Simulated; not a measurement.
# SiC (singlet): one geometry, many settings at distance Si1–C2 = 1.972 Å

What do other methods and options give for SiC (singlet) at this geometry, and how long do they take?

Program: an electronic-structure code, Gaussian basis. Level of theory: the settings change from run to run. These are calculated values, not measurements.

31 further runs of the same task are left out: 4 for a known fault of the program, 1 for a mislabelled method, 17 that didn't finish, 9 set aside as unsound or not needed.

## 1. The geometry

The geometry derives from a PBE0/def2-TZVP stationary point (not a proven minimum). One bond is set to the value named and the two fragments are kept rigid.

2 atoms, charge 0, spin multiplicity 1.

Atoms are counted from 1 here; the program's logs count them from 0.

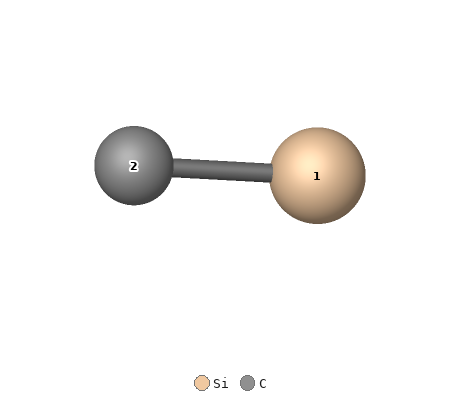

The structure; silicon light orange, carbon grey; atoms are numbered from 1 in the order of the file.

As a file:

| atom | x (Å) | y (Å) | z (Å) |
| --- | --- | --- | --- |
| Si1 | 0.00000 | 0.00000 | 0.00000 |
| C2 | 0.00000 | 0.00000 | 1.97200 |

## 2. HF/aug-cc-pVDZ

in.yaml reads:

```yaml
crystal:
  periodic: [false, false, false]
  atoms:
    - {symbol: Si, position_ang: [0.000000, 0.000000, 0.000000]}
    - {symbol: C, position_ang: [0.000000, 0.000000, 1.972000]}
basis:
  gaussian: {orbitals: aug-cc-pVDZ}
magnetization: {spin_polarized: true, initial_magnetization: 0}
hamiltonian: {xc: hf}
output: {forces: true, orbitals: {seedname: orbitals}}
```

Command:

```sh
dft run in.yaml --threads 1 --pin off --events-out ev --progress --plain --max-ram 2393MiB
```

What it wrote, shortened:

```text
Functional definition: HF
  name "HF"
  cite "Fock, Z. Phys. 61, 126 (1930) doi:10.1007/BF01340294"
  parent pbe
[...]
520 factors; integrals over basis functions are off by at most 6.4e-4 eV
[...]
mean field -8887.13863826 eV, -326.5963210371 hartree, gradient 1.0e-5 eV, S^2 1.791310; 13 other end points of the search recorded, 0 dependent functions left out
[...]
reference -8887.13863826 eV, -326.5963210371 hartree; 10, 10 occupied and 40, 40 virtual orbitals, 520 factors
Total energy: -8887.13863826 eV, -326.5963210371 hartree
Atom 0 at     0.000000     0.000000     0.000000 Å, force     0.000001     0.000000     1.977384 eV/Å
Atom 1 at     0.000000     0.000000     1.972000 Å, force    -0.000001    -0.000000    -1.977384 eV/Å
Dipole moment:     0.024746     0.000000    -0.329594 e Å
```

Wall time 3.8 s (1 thread of Arm Neoverse V2, shared host).

From the report: ⟨S²⟩ of the determinant 1.791 (pure singlet: 0.00). The determinant is far from a pure spin state, so its energy mixes those of several spin states (harmless only where they are near-degenerate, as at dissociation).

## 3. CCSDT/cc-pVDZ

in.yaml reads:

```yaml
crystal:
  periodic: [false, false, false]
  atoms:
    - {symbol: Si, position_ang: [0.000000, 0.000000, 0.000000]}
    - {symbol: C, position_ang: [0.000000, 0.000000, 1.972000]}
basis:
  gaussian: {orbitals: cc-pVDZ}
magnetization: {spin_polarized: true, initial_magnetization: 0}
hamiltonian: {xc: {name: PBE0}, pseudopotentials: {relativity: scalar}}
correlation: {method: ccsdt, electrons: valence}
```

Same command.

What it wrote, shortened:

```text
Functional definition: PBE0
  name "PBE0"
  cite "Adamo & Barone, J. Chem. Phys. 110, 6158 (1999) doi:10.1063/1.478522"
  cite "Perdew, Burke & Ernzerhof, Phys. Rev. Lett. 77, 3865 (1996) doi:10.1103/PhysRevLett.77.3865"
  parent pbe
[...]
584 factors; integrals over basis functions are off by at most 1.1e-7 eV
[...]
mean field -8917.94609191 eV, -327.7284740766 hartree, gradient 2.1e-8 eV, S^2 1.015892; 19 other end points of the search recorded, 0 dependent functions left out
6 core orbitals not correlated: weight in the atoms' cores, before any rotation towards them, 1.000 or more for the frozen orbitals, at most 0.000 for the correlated occupied ones
reference -8901.42221742 eV, -327.1212328895 hartree; 4, 4 occupied and 22, 22 virtual orbitals, 584 factors
second order -4.73724713 eV of doubles, -0.16361054 eV of singles
cycle   1  -5.15848180 eV  change   -2.6e-1 eV  update   1.1e-1
[...]
cycle  33  -6.01551487 eV  change   8.8e-10 eV  update   2.6e-7
WARN: the results are in doubt because among natural orbitals full CI differs from the method by +0.582 eV
Total energy: -8907.43773229 eV, -327.3422989835 hartree
Relativity: scalar
In doubt: among natural orbitals full CI differs from the method by +0.582 eV
```

Wall time 32 s (1 thread of Arm Neoverse V2, shared host).

From the report: ⟨S²⟩ of the determinant 1.016 (pure singlet: 0.00); correlation -6.0155 eV; T1 0.099; largest double amplitude 0.35. The determinant is far from a pure spin state, so its energy mixes those of several spin states (harmless only where they are near-degenerate, as at dissociation). The orbitals are Kohn-Sham ones, so correlation energy and T1 don't compare with those on Hartree-Fock orbitals. The program marks this result as in doubt; its last lines say why.

## 4. MP2 on UHF/def2-SVPD

in.yaml reads:

```yaml
crystal:
  periodic: [false, false, false]
  atoms:
    - {symbol: Si, position_ang: [0.000000, 0.000000, 0.000000]}
    - {symbol: C, position_ang: [0.000000, 0.000000, 1.972000]}
basis:
  gaussian: {orbitals: def2-SVPD}
magnetization: {spin_polarized: true, initial_magnetization: 0}
correlation: {method: mp2, electrons: outside_noble_gas}
```

Same command.

What it wrote, shortened:

```text
Functional definition: HF
  name "HF"
  cite "Fock, Z. Phys. 61, 126 (1930) doi:10.1007/BF01340294"
  parent pbe
[...]
432 factors; integrals over basis functions are off by at most 6.1e-4 eV
[...]
mean field -8883.48828629 eV, -326.4621730765 hartree, gradient 2.8e-6 eV, S^2 1.804442; 33 other end points of the search recorded, 0 dependent functions left out
6 core orbitals not correlated: weight in the atoms' cores, before any rotation towards them, 1.000 or more for the frozen orbitals, at most 0.000 for the correlated occupied ones
reference -8883.48828629 eV, -326.4621730765 hartree; 4, 4 occupied and 34, 34 virtual orbitals, 432 factors
second order -3.36155002 eV of doubles, -0.00000000 eV of singles
Total energy: -8886.84983631 eV, -326.5857077613 hartree
```

Run time: 3.9 s. Hardware: 1 thread of Arm Neoverse V2, shared host.

From the report: ⟨S²⟩ of the determinant 1.804 (pure singlet: 0.00). The determinant is far from a pure spin state, so its energy mixes those of several spin states (harmless only where they are near-degenerate, as at dissociation).

## 5. CCSD(T) on UHF/cc-pVDZ

in.yaml reads:

```yaml
crystal:
  periodic: [false, false, false]
  atoms:
    - {symbol: Si, position_ang: [0.000000, 0.000000, 0.000000]}
    - {symbol: C, position_ang: [0.000000, 0.000000, 1.972000]}
basis:
  gaussian: {orbitals: cc-pVDZ}
magnetization: {spin_polarized: true, initial_magnetization: 0}
correlation: {method: ccsd_t, electrons: outside_noble_gas}
accuracy: high
```

Same command.

What it wrote, shortened:

```text
Functional definition: HF
  name "HF"
  cite "Fock, Z. Phys. 61, 126 (1930) doi:10.1007/BF01340294"
  parent pbe
[...]
610 factors; integrals over basis functions are off by at most 3.6e-9 eV
[...]
mean field -8887.04611769 eV, -326.5929209690 hartree, gradient 3.1e-8 eV, S^2 1.797271; 39 other end points of the search recorded, 0 dependent functions left out
determinant -8887.04611769 eV, -326.5929209690 hartree, with singles and doubles -8891.74445688 eV, -326.7655817495 hartree
determinant -8886.88119659 eV, -326.5868602303 hartree, with singles and doubles -8891.75439036 eV, -326.7659467983 hartree
determinant -8886.82813017 eV, -326.5849100752 hartree, with singles and doubles -8891.74482944 eV, -326.7655954407 hartree
determinant -8886.74276686 eV, -326.5817730316 hartree, with singles and doubles -8891.71577773 eV, -326.7645278100 hartree
[...]
determinant -8886.53004861 eV, -326.5739557799 hartree, with singles and doubles -8891.82497190 eV, -326.7685406217 hartree
determinant -8886.10700893 eV, -326.5584093585 hartree, with singles and doubles -8891.82233173 eV, -326.7684435973 hartree
[...]
6 core orbitals not correlated: weight in the atoms' cores, before any rotation towards them, 1.000 or more for the frozen orbitals, at most 0.000 for the correlated occupied ones
reference -8886.10700893 eV, -326.5584093586 hartree; 4, 4 occupied and 22, 22 virtual orbitals, 610 factors
second order -4.70971615 eV of doubles, -0.00000000 eV of singles
cycle   1  -5.71530469 eV  change    1.8e-5 eV  update   3.1e-5
[...]
cycle  26  -5.71533186 eV  change  -1.5e-10 eV  update  1.9e-10
perturbative correction -0.43298156 eV, -0.0159117788 hartree
WARN: the results are in doubt because among natural orbitals full CI differs from the method by +0.700 eV
Total energy: -8892.25532235 eV, -326.7843557094 hartree
In doubt: among natural orbitals full CI differs from the method by +0.700 eV
```

It took 14 s on 1 thread of Arm Neoverse V2, shared host.

From the report: ⟨S²⟩ of the determinant 1.044 (pure singlet: 0.00); correlation -6.1483 eV; T1 0.055; largest double amplitude 0.20. The determinant is far from a pure spin state, so its energy mixes those of several spin states (harmless only where they are near-degenerate, as at dissociation). Mind the lines of doubt at the end of the log.

## 6. BCCD(T)/cc-pVDZ

in.yaml, as its differences from that of step 5:

```diff
@@ -8,3 +8,3 @@
 magnetization: {spin_polarized: true, initial_magnetization: 0}
-correlation: {method: ccsd_t, electrons: outside_noble_gas}
-accuracy: high
+hamiltonian: {xc: {name: r2SCAN}}
+correlation: {method: bccd_t, electrons: outside_noble_gas, diis_vectors: 12}
```

Same command.

What it wrote, shortened:

```text
Functional definition: r2SCAN
  name "r2SCAN"
  cite "Furness, Kaplan, Ning, Perdew & Sun, J. Phys. Chem. Lett. 11, 8208 (2020) doi:10.1021/acs.jpclett.0c02405"
  cite "Furness, Kaplan, Ning, Perdew & Sun, J. Phys. Chem. Lett. 11, 9248 (2020) doi:10.1021/acs.jpclett.0c03077"
  parent r2scan
[...]
318 factors; integrals over basis functions are off by at most 9.2e-4 eV
[...]
mean field -8906.17276122 eV, -327.2958121540 hartree, gradient 1.5e-6 eV, S^2 1.034834; 25 other end points of the search recorded, 0 dependent functions left out
6 core orbitals not correlated: weight in the atoms' cores, before any rotation towards them, 1.000 or more for the frozen orbitals, at most 0.000 for the correlated occupied ones
reference -8886.14043663 eV, -326.5596378039 hartree; 4, 4 occupied and 22, 22 virtual orbitals, 318 factors
second order -4.90181917 eV of doubles, -0.20975448 eV of singles
cycle   1  -5.23656418 eV  change   -1.3e-1 eV  update   1.0e-1
[...]
cycle  64  -5.62171601 eV  change    7.6e-6 eV  update   4.1e-6
perturbative correction -0.44215055 eV, -0.0162487331 hartree
WARN: the results are in doubt because among natural orbitals full CI differs from the method by +0.599 eV
Total energy: -8892.20430320 eV, -326.7824807899 hartree
In doubt: among natural orbitals full CI differs from the method by +0.599 eV
```

Run time: 39 s. Hardware: 1 thread of Arm Neoverse V2, shared host.

From the report: ⟨S²⟩ of the determinant 1.035 (pure singlet: 0.00); correlation -6.0639 eV; largest double amplitude 0.20. The determinant is far from a pure spin state, so its energy mixes those of several spin states (harmless only where they are near-degenerate, as at dissociation). The program marks this result as in doubt; its last lines say why.

## 7. All runs side by side

 † marks a result that the program doubts.

| level | correlated | functions | energy (eV) | time |
| --- | --- | --- | --- | --- |
| HF/aug-cc-pVDZ |  | 50 | -8887.1386 | 3.8 s |
| CCSDT/cc-pVDZ (on PBE0 orbitals, relativity set) † | valence | 32 | -8907.4377 | 32 s |
| MP2 on UHF/def2-SVPD | outside noble gas | 44 | -8886.8498 | 3.9 s |
| CCSD(T) on UHF/cc-pVDZ † | outside noble gas | 32 | -8892.2553 | 14 s |
| BCCD(T)/cc-pVDZ (on r2SCAN orbitals) † | outside noble gas | 32 | -8892.2043 | 39 s |

## 8. Summary of results

| quantity | value |
| --- | --- |
| runs | 5 |
| quickest | HF/aug-cc-pVDZ, 3.8 s |
| slowest | BCCD(T)/cc-pVDZ (on r2SCAN orbitals) †, 39 s |

What this shows: Total energies in different bases, with other cores or another treatment of relativity can't be set against each other. BCCD(T)/cc-pVDZ (on r2SCAN orbitals) † took 10 times as long as HF/aug-cc-pVDZ; the jobs differ in more than the method.
